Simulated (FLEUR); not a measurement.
**A series of single points on Ge2Mo**

System: Ge2Mo (3 atoms in the cell).
Method: Kohn-Sham DFT of a periodic cell, PBEsol, all-electron, no spin polarisation (FLEUR MaX-R8.1 (later development tree)).

The 7 runs differ only in the geometry, by an even scaling of the cell at fixed fractional positions. The structure derives from a Materials Project entry.

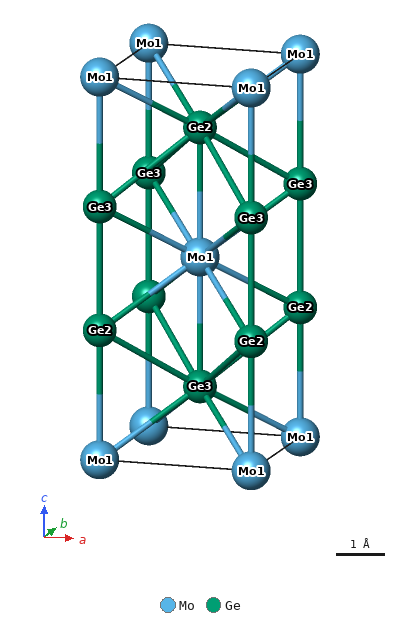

Figure 1. The structure of run 4 (ball-and-stick view of the cell 2 times as large as that of the calculation, set on its symmetry axes, seen slightly off an axis; atoms are numbered from 1 in the order of the input). An atom can appear more than once, as a periodic image.

## Input of run 4
```
<?xml version="1.0" encoding="UTF-8" standalone="no"?>
<fleurInput fleurInputVersion="0.39">
   <comment>
      Ge2Mo                                                                                               
   </comment>
   <calculationSetup>
      <cutoffs Kmax="4.36" Gmax="13.5" GmaxXC="13.5" numbands="0"/>
      <scfLoop itmax="60" minDistance="0.00001" maxIterBroyd="15" imix="Anderson" alpha="0.05" precondParam="0.0" spinf="2.0" sdNocoIR="T"/>
      <coreElectrons ctail="T" frcor="F" kcrel="0" coretail_lmax="0"/>
      <xcFunctional name="PBEs" relativisticCorrections="F"/>
      <magnetism jspins="1"/>
      <soc l_soc="F" theta="0.0" phi="0.0" spav="F"/>
      <expertModes spex="0" secvar="F"/>
      <geometryOptimization l_f="T" forcealpha="1.0" forcemix="BFGS" epsdisp="0.0005" epsforce="0.0002"/>
      <ldaU l_linMix="F" mixParam="0.05" spinf="1.0"/>
   </calculationSetup>
   <cell>
      <bzIntegration valenceElectrons="58.0" mode="hist" fermiSmearingEnergy="0.00183747">
         <kPointListSelection listName="default-1"/>
         <!-- k-points included here -->
         <xi:include xmlns:xi="http://www.w3.org/2001/XInclude" href="kpts.xml"> </xi:include>
      </bzIntegration>
      <!-- symmetry operations included here -->
      <xi:include xmlns:xi="http://www.w3.org/2001/XInclude" href="sym.xml"> </xi:include>
      <bulkLattice scale="1.0">
         <bravaisMatrix>
            <row-1>   -3.1371276581327736     3.1371276581327736     7.7350074413814403</row-1>
            <row-2>    3.1371276581327736    -3.1371276581327736     7.7350074413814403</row-2>
            <row-3>    3.1371276581327736     3.1371276581327736    -7.7350074413814403</row-3>
         </bravaisMatrix>
      </bulkLattice>
   </cell>
   <atomSpecies>
      <species name="Molybdenum (Mo)" element="Mo" atomicNumber="42">
         <mtSphere radius="2.33" gridPoints="793" logIncrement="0.016"/>
         <atomicCutoffs lmax="10" lnonsphr="10"/>
         <electronConfig flipSpins="F">
            <coreConfig>(1s1/2) (2s1/2) (2p1/2) (2p3/2) (3s1/2) (3p1/2) (3p3/2) (3d3/2) (3d5/2)</coreConfig>
            <valenceConfig>(4s1/2) (4p1/2) (4p3/2) (5s1/2) (4d3/2) (4d5/2)</valenceConfig>
            <stateOccupation state="(5s1/2)" spinUp="0.500000" spinDown="0.500000"/>
            <stateOccupation state="(4d3/2)" spinUp="1.000000" spinDown="1.000000"/>
            <stateOccupation state="(4d5/2)" spinUp="1.500000" spinDown="1.500000"/>
         </electronConfig>
         <energyParameters s="5" p="5" d="4" f="4"/>
         <lo type="SCLO" l="0" n="4" eDeriv="0"/>
         <lo type="SCLO" l="1" n="4" eDeriv="0"/>
         <lo type="SCLO" l="1" n="4" eDeriv="1"/>
         <lo type="SCLO" l="2" n="4" eDeriv="2"/>
         <lo type="SCLO" l="3" n="4" eDeriv="2"/>
      </species>
      <species name="Germanium (Ge)" element="Ge" atomicNumber="32">
         <mtSphere radius="2.25" gridPoints="767" logIncrement="0.016"/>
         <atomicCutoffs lmax="9" lnonsphr="9"/>
         <electronConfig flipSpins="F">
            <coreConfig>(1s1/2) (2s1/2) (2p1/2) (2p3/2)</coreConfig>
            <valenceConfig>(3s1/2) (3p1/2) (3p3/2) (4s1/2) (3d3/2) (3d5/2) (4p1/2) (4p3/2)</valenceConfig>
            <stateOccupation state="(4p1/2)" spinUp="0.333333" spinDown="0.333333"/>
            <stateOccupation state="(4p3/2)" spinUp="0.666667" spinDown="0.666667"/>
         </electronConfig>
         <energyParameters s="4" p="4" d="3" f="4"/>
         <lo type="SCLO" l="0" n="3" eDeriv="0"/>
         <lo type="SCLO" l="1" n="3" eDeriv="0"/>
         <lo type="SCLO" l="1" n="3" eDeriv="1"/>
         <lo type="HELO" l="2" n="4" eDeriv="0"/>
         <lo type="HELO" l="2" n="4" eDeriv="1"/>
         <lo type="SCLO" l="3" n="4" eDeriv="2"/>
      </species>
   </atomSpecies>
   <atomGroups>
      <atomGroup species="Molybdenum (Mo)">
         <relPos label="                   1">.0000000000 .0000000000 .0000000000</relPos>
         <force calculate="T" relaxXYZ="TTT"/>
      </atomGroup>
      <atomGroup species="Germanium (Ge)">
         <relPos label="                   2">.3383257100 .3383257100 .0000000000</relPos>
         <relPos label="                   3">-.3383257100 -.3383257100 .0000000000</relPos>
         <force calculate="T" relaxXYZ="TTT"/>
      </atomGroup>
   </atomGroups>
   <output dos="F" band="F" slice="F">
      <checks vchk="F" cdinf="F"/>
      <bandDOS minEnergy="-.5*Htr" maxEnergy="0.5*Htr" sigma="0.015" storeEVData="T"/>
      <vacuumDOS vacdos="F" integ="F" star="F" nstars="0" locx1="0.0" locy1="0.0" locx2="0.0" locy2="0.0" nstm="0" tworkf="0.0"/>
      <unfoldingBand unfoldBand="F" supercellX="1" supercellY="1" supercellZ="1"/>
      <plotting iplot="0" polar="F">
         <plot TwoD="T" vec1="  1.0  0.0  0.0" vec2="  0.0  1.0  0.0" vec3="  0.0  0.0  1.0" zero="  0.0  0.0  0.0" file="plot"/>
      </plotting>
      <chargeDensitySlicing numkpt="0" minEigenval="0.0" maxEigenval="0.0" nnne="0" pallst="F"/>
      <specialOutput eonly="F"/>
      <moessbauerParams electricFieldGradient="T" isomerShift="T" coreHyperfine="T" valenceHyperfine="T"/>
      <magneticCircularDichroism mcd="F" energyLo="-10.0" energyUp="0.0"/>
   </output>
  <!-- We include the file relax.xml here to enable relaxations (see documentation) -->
  <xi:include xmlns:xi="http://www.w3.org/2001/XInclude" href="relax.xml"> <xi:fallback/> </xi:include>
</fleurInput>
```

Command:
```bash
inpgen -f crystal.txt -profile fastHighL; fleur_MPI
```

Run 3 has the same physical settings and fractional positions; its lattice vectors (Å) are:
```
  -1.648955    1.648955    4.065718
   1.648955   -1.648955    4.065718
   1.648955    1.648955   -4.065718
```

## Results, with one run withheld

| run | volume per atom (Å³) | free energy per atom, from the lowest run given (meV) |
| --- | --- | --- |
| 1 | 14.138 | 20.03 |
| 2 | 14.439 | 5.51 |
| 3 | 14.740 | ? |
| 4 | 15.041 | 0.00 |
| 5 | 15.341 | 7.31 |
| 6 | 15.642 | 20.38 |
| 7 | 15.943 | 38.57 |

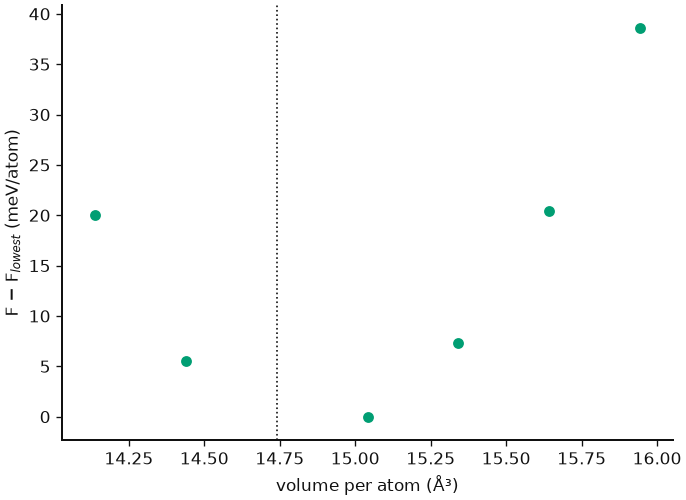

Figure 2. Free energy per atom of the runs given; the dotted line marks run 3.

Fit the runs given and predict run 3.

A cubic polynomial in V^(−2/3) (the Birch–Murnaghan form), fitted to the 6 runs given, misses them by at most 0.01 meV per atom. With x = V^(−2/3) − 0.16392 Å⁻², it reads F = 0.40937 − 2200.7 x + 6.8673e+05 x² + 1.5204e+06 x³ (meV per atom). At run 3 it gives −0.87 meV per atom, and the run itself gives −0.88. The fit has its minimum at 14.851 Å³ per atom, where V d²F/dV² gives 182 GPa. Cell shape and fractional positions are held, so this is the stiffness under even scaling; the relaxed bulk modulus wasn't computed.

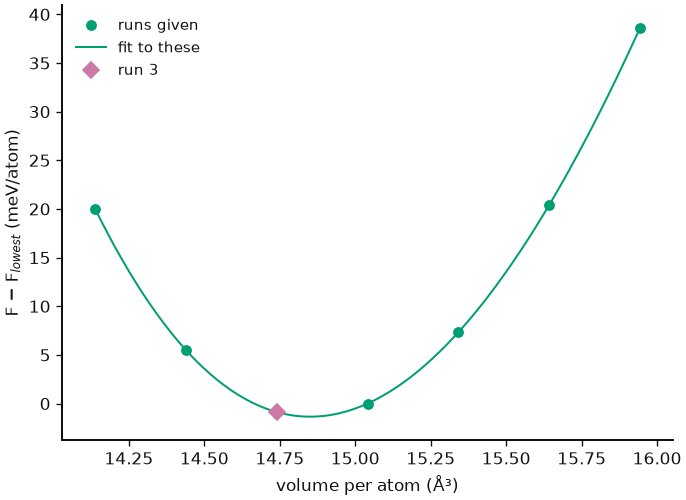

Figure 3. The fit and the withheld run.

## Output (run 3)
```
Welcome to FLEUR        (www.flapw.de)
      MaX-Release 8.1          (www.max-centre.eu)

 ========== k-point set info ==========
 Selected k-point list: default-1
 k-point list type: mesh
 11 x 11 x 11
 Number of k points: 126

 ------------Calculation Setup---------------------------
 Number of MPI-tasks      :            1
 Number of PE/node        :            1
 Number of OMP-threads    :            1
 Most efficient MPI parallelization for:
           1           2           3           6           7           9          14          18          21          42          63         126
 Additional eigenvalue parallelization possible
 Number of basis functions:          573
 Approximate size of matrices (H+S) per k-point:         0.005 GB
 --------------------------------------------------------

 Iteration:     1   Distance:      11.74190504 me/bohr^3

 Iteration:     2   Distance:      10.08461437 me/bohr^3

 Iteration:     3   Distance:       5.23606784 me/bohr^3

 Iteration:     4   Distance:       3.69849457 me/bohr^3

 Iteration:     5   Distance:       2.59976945 me/bohr^3

 Iteration:     6   Distance:       0.45568144 me/bohr^3

 Iteration:     7   Distance:       0.43140970 me/bohr^3

 Iteration:     8   Distance:       0.09813563 me/bohr^3

 Iteration:     9   Distance:       0.03979482 me/bohr^3

 Iteration:    10   Distance:       0.02919011 me/bohr^3

 Iteration:    11   Distance:       0.00894485 me/bohr^3

 Iteration:    12   Distance:       0.00732214 me/bohr^3

 Iteration:    13   Distance:       0.00066193 me/bohr^3

 Iteration:    14   Distance:       0.00023252 me/bohr^3

 Iteration:    15   Distance:       0.00013732 me/bohr^3

 Iteration:    16   Distance:       0.00012171 me/bohr^3

 Iteration:    17   Distance:       0.00006293 me/bohr^3

 Iteration:    18   Distance:       0.00002894 me/bohr^3

 Iteration:    19   Distance:       0.00000634 me/bohr^3

 ********************************************************************
 Run finished successfully
 Stop message:
   all done
 ********************************************************************
```

Wall times with 3 atoms in the input: PBEsol equation of state (6 runs), 4.3 to 5.1 min each; PBEsol single point, 8.7 min. They ran on one thread of Arm Neoverse V2. The times give a sense of scale, and aren't a controlled comparison. The hosts were shared with other jobs.
